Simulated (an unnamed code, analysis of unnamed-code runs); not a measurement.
# Au_K in KPF6 (R-3), charge 0, part 2 of 2

How does the lattice of KPF6 (R-3) respond to Au_K at charge 0, and which states lie at the filling edge? The model is a cell of 64 host atoms with 1 K taken out and 1 Au put in.

unnamed code; plane-wave PAW DFT, PBEsol; relaxation and single points of a defect supercell.

So far: Set-up; Geometry, PBEsol.

## Step 3: Single point

Level of this step: plane-wave PAW DFT, PBEsol; single point of a neutral defect supercell on the structure relaxed with PBEsol; PAW set soft_1 (unnamed code).

This run also reports how far each state near the gap is spread.

q0.point/input.yaml reads:

```yaml
crystal:
  checkpoint: "../q0.relax_smeared.run"
  host: checkpoint
basis:
  ecutwfc: 420
  xc_grid: 2
hamiltonian:
  xc: pbesol
  pseudopotentials: { kind: paw, paw: { folder: soft_1 }, xc_functional: pbe }
kpoints:
  mp_grid: { grid: [1, 1, 1] }
scf:
  occupations: { method: fermi_dirac, width: 0.01 }
  max_iter: 80
output:
  forces: true
  eigenvalues: true
  charged_corrections:
    epsilon: [1.89, 1.89, 1.92]
    static_epsilon: [7.5, 7.5, 5.15]
    defect_position: [0.25, 0.25, 0.25]
  eigenstates: { localisation: true }
  populations: true
  band_densities: [{ bands: [v1, v1] }, { bands: [c1, c1] }]
  write_density: true
  write_potential: true
  volumetric_format: npy
checkpoint:
  read: "../q0.relax_smeared.run"
  write: "../q0.point.run"
  compress: false
  write_wavefunctions: false
  write_every: 100000
```

Command:

```
$ dft run input.yaml --threads 4 --pin off --max-ram 11304MiB --backend cpu --events-out ev --progress --plain --runs-dir out
```

Numbers of over 12 decimals in the logs are rounded to 6 here.

Output:

```text
[...]
crystal.checkpoint: the structure is that of <dir>, a `relax` run, at its step 16: its result, under pbesol at a charge of 0 e; 64 atoms read, 0 with a starting moment; crystal.structure_sha256 for this input is
[...]
Crystal: 64 atoms, lattice volume = 870.512 Å³
Basis set: ecut = 420 eV, 16965 PW (Γ), exchange–correlation on 144×144×144 points (8 copies of the dense FFT grid, shifted against one another)
Bands: 293, of which v1, the nominal top of the filled ones, is band 229 counted from 1 (228 counted from 0)
Symmetry: 1 space group operations
[...]
k-points: 1
[...]
Stability of the state it starts from, as read at its close in the unpolarized treatment: not read negative (Ritz values of 1 − χ₀K, real part plus size of imaginary part, from 1.0 to 1.2, by its mixing steps under no symmetry)
[...]
SCF iter   1: F=—  HF=-68003.497722 eV  |F-HF|=—  |Δ(HF+E_count)|=         —  Δρ=2.60e-6  dr2=4.22e-8  ethr=2.91e-11  ⟨swp⟩=4.0  Hψ=713  notcnv=0
[...]
SCF iter   2: F=-68003.497722 eV  HF=-68003.497722 eV  |F-HF|=6.13e-9  |Δ(HF+E_count)|=   2.59e-9  Δρ=9.06e-7  dr2=8.74e-9  ethr=9.21e-12  ⟨swp⟩=10.0  Hψ=1839  notcnv=0
SCF 1 converged in 2 iterations: F = -68003.497722 eV  dr2 = 8.74e-9
[...]
SCF converged after 2 iterations
Free energy (F): -68003.497722 eV
[...]
Internal energy: -68003.497722 eV  (E = F + TS)
E sigma→0 (E₀):  -68003.497722 eV
Fermi energy:    4.253530 eV
[...]
--- Forces (eV/Å), atoms counted from 1 ---
  atom   1  Au    -0.00278793    -0.00039288     0.00204404
  atom   2  P      0.00056961    -0.00212191     0.00563648
  atom   3  F     -0.00128533     0.00006401    -0.00319669
  [... 2 atoms left out ...]
  atom   6  F      0.00014917    -0.00030244     0.00001300
  atom   7  F     -0.00004599    -0.00065920    -0.00196867
  atom   8  F      0.00100361     0.00047388    -0.00090670
  [... 3 atoms left out ...]
  atom  12  F     -0.00127299    -0.00123670    -0.00230660
  [... 1 atom left out ...]
  atom  14  F     -0.00119972    -0.00043219    -0.00185388
  [... 4 atoms left out ...]
  atom  19  F     -0.00051354     0.00044965    -0.00182057
  [... 3 atoms left out ...]
  atom  23  F     -0.00023195    -0.00034471     0.00272895
  [... 16 atoms left out ...]
  atom  40  F      0.00371994     0.00277253    -0.00381308
  [... 24 atoms left out ...]
  max |Σ_I F_I| component: 6.88e-5 eV/Å
--- Band table (eV) ---
[...]
--- Löwdin populations: 64 sites ---
  site symbol       q [e]
     0     Au     18.2989
     1      P      2.6312
     2      F      7.4464
  [... 2 atoms left out ...]
     5      F      7.4419
     6      F      7.4478
     7      F      7.4424
  [... 3 atoms left out ...]
    11      F      7.4420
  [... 1 atom left out ...]
    13      F      7.4232
  [... 4 atoms left out ...]
    18      F      7.4409
  [... 3 atoms left out ...]
    22      F      7.4412
  [... 16 atoms left out ...]
    39      F      7.4237
  [... 24 atoms left out ...]
  spilling = 0.008269 (of n_electrons = 458.000000)
--- Band densities, each state counted as filled ---
  window                                       electrons  max residual (eV)  cut levels
  bands: [v1, v1]                               2.000000             1.4e-9           0
  bands: [c1, c1]                               2.000000             9.1e-5           0
```

The job ended after 5.8 s (4 threads of Arm Neoverse V1, shared host; peak memory 1 GiB).

States next to the filling edge at the first k-point, on the run's own zero (eigenstates.tsv). The participation number counts the atoms that a state is spread over, of 64; bands count from 0.

| spin | band | energy (eV) | occupation | participation | largest share on | share |
| --- | --- | --- | --- | --- | --- | --- |
| both | 223 | 0.659 | 2.00 | 26.6 | F6 | 0.06 |
| both | 224 | 2.136 | 2.00 | 1.3 | Au1 | 0.88 |
| both | 225 | 2.150 | 2.00 | 1.3 | Au1 | 0.88 |
| both | 226 | 2.319 | 2.00 | 1.2 | Au1 | 0.93 |
| both | 227 | 2.384 | 2.00 | 1.2 | Au1 | 0.92 |
| both | 228 | 2.845 | 2.00 | 1.5 | Au1 | 0.81 |
| both | 229 | 5.662 | 0.00 | 3.3 | Au1 | 0.53 |
| both | 230 | 8.225 | 0.00 | 57.7 | Au1 | 0.05 |
| both | 231 | 9.254 | 0.00 | 16.3 | P58 | 0.13 |
| both | 232 | 9.400 | 0.00 | 33.1 | Au1 | 0.06 |
| both | 233 | 9.428 | 0.00 | 33.2 | P42 | 0.08 |

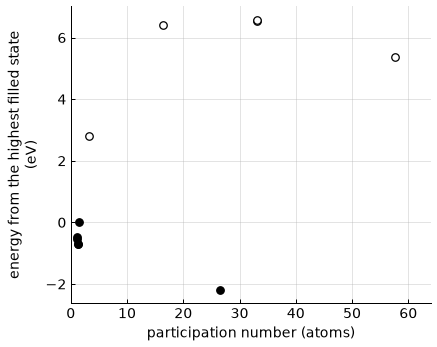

States next to the filling edge at the first k-point: energy against spread. Filled marks are occupied, open marks empty.

Under PBEsol at the zone centre alone, the highest filled state is spread over 2 of 64 atoms, and the lowest empty one, 2.82 eV above it, is spread over 3 of 64 atoms.

Valence electrons by atom (Löwdin), nearest atoms first, with the excess over far atoms of the same element, which can also hold differences between inequivalent host sites (the log counts sites from 0):

| atom | distance from the centre (Å) | electrons | excess |
| --- | --- | --- | --- |
| Au1 | 0.50 | 18.299 | - |
| F40 | 2.31 | 7.424 | -0.034 |
| F14 | 2.33 | 7.423 | -0.035 |
| F23 | 2.91 | 7.441 | -0.017 |
| F19 | 2.92 | 7.441 | -0.017 |
| F3 | 2.93 | 7.446 | -0.011 |
| F7 | 2.96 | 7.448 | -0.010 |
| F8 | 3.00 | 7.442 | -0.015 |

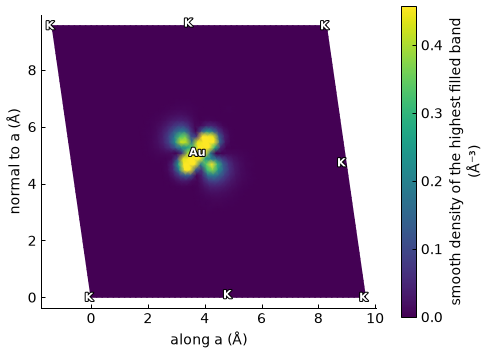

Smooth density of the highest filled band in the ac plane at fractional y = 0.250, through the centre, with atoms of Au and K within 0.45 Å of it.

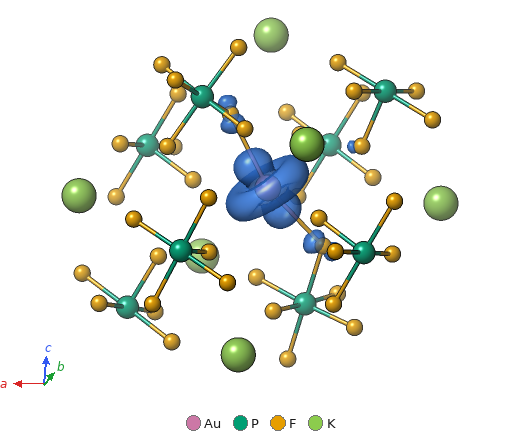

Surface of smooth density of the highest filled band = 0.092 Å⁻³, which holds about 70 % of the integral of its size. Atoms within 5.5 Å of the centre are drawn.

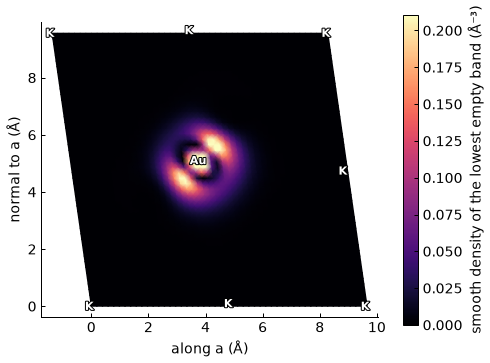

Smooth density of the lowest empty band in the ac plane at fractional y = 0.250, through the centre, with atoms of Au and K within 0.45 Å of it.

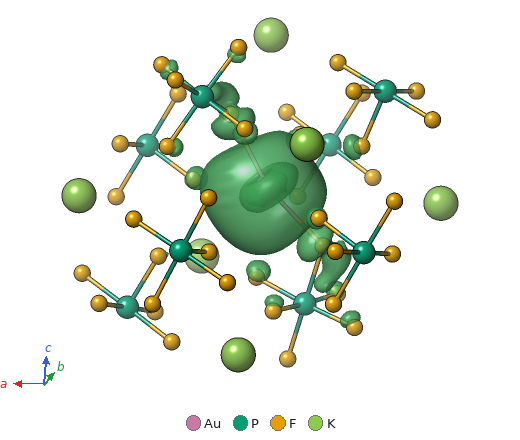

Surface of smooth density of the lowest empty band = 0.024 Å⁻³, which holds about 70 % of the integral of its size. Atoms within 5.5 Å of the centre are drawn.

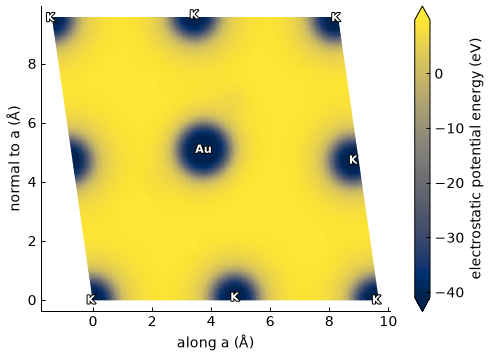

Electrostatic potential energy in the ac plane at fractional y = 0.250, through the centre, with atoms of Au and K within 0.45 Å of it. With pseudopotentials it is smooth inside the atoms' cores, unlike the true potential.

## Step 4: Outcome

```yaml
charge: 0
total_moment: none, the run has no spin polarisation
energy_gained_in_the_first_finished_relaxation_of_this_state_as_set_up: 1.45 eV, from the randomly displaced start
largest_displacement_from_the_ideal_sites: 0.60 Å
neighbours_of_au1: F 2.18, F 2.19, F 2.73, F 2.76, F 2.94, F 2.98, F 2.99, F 3.03 Å
move_of_au1_off_its_site: 0.49 Å
highest_filled_state_at_the_first_k_point: spread over 2 of 64 atoms
lowest_empty_state_at_the_first_k_point: 2.82 eV above it, spread over 3 of 64 atoms
```

In words: At charge 0 the cell relaxes by 1.45 eV from its start (a figure that depends in part on that start) in its first finished relaxation; after the last one (PBEsol) atoms stand up to 0.60 Å from the ideal sites; at the first k-point the highest filled state is spread over 2 of 64 atoms and the lowest empty one lies 2.82 eV above it. The energy fell by 1.446 eV from the randomly displaced start; against the sites as typed, F40 ends farthest off, by 0.60 Å, once the mean shift is taken out. Atoms in the farther half of the cell moved by 0.11 Å (median): the host may distort by itself, the coarse k-points may move its atoms, or the cell is too small for the defect's strain, so these moves and energies may not be those of an isolated defect. Keep in mind: sampling at the zone centre alone can move energies of charged and open-shell states by tenths of an eV or more in cells of this size; PBEsol makes the gap too small and tends to spread out bound carriers; spin–orbit coupling, which can matter with heavy atoms, is left out.

[Logs are printed without paths, hosts, clocks, repeated set-up lines and the standing remarks that a program may print on its own settings, such as how far it seeks lower states.]

[Hosts, paths, dates, database ids (printed as entryN), source tags and the programs' standing remarks are cut or masked in the printed files.]

[A defect's name tells the site on which it was built; relaxed atoms can leave that site.]

[For some hosts the program warned that the k-mesh of the response run may be too coarse for force constants and the static dielectric constant; such warnings are not shown here.]
